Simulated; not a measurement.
# SrZrO₃: electron bands

SrZrO₃ (space group P4mm, No. 99); a = 4.111 Å and c = 4.193 Å. The bands below were calculated with the PBEsol functional (a plane-wave cutoff of 600 eV and 6 × 6 × 6 k-points). Dots are the computed points. Zero is the top of the valence band.

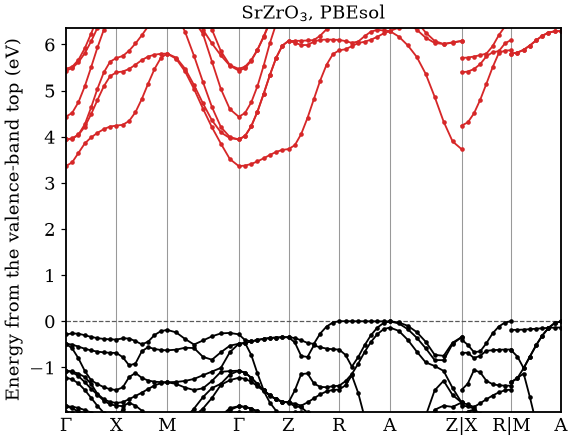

## Questions

1. Where on the path does the valence band peak?
2. Where does the lowest empty state lie?
3. Is the gap on this path direct, and how large is it?

## Answers

1. At R.
2. At Γ.
3. Indirect, 3.36 eV; the smallest vertical gap is 3.65 eV.

PBEsol as a rule gives too small a gap, so the measured one is probably larger. The run says nothing on whether this crystal structure is the stable one.

The run (SCF, dense-mesh levels and bands, from a saved state, PBEsol, SrZrO3, 5 atoms, k-mesh 6×6×6, cutoff 600 eV, dense mesh 12×12×12) took 13 s on 4 threads of Intel Xeon Platinum 8375C at 2.90GHz (Ice Lake), shared host. The earlier runs whose files it reads are not counted.
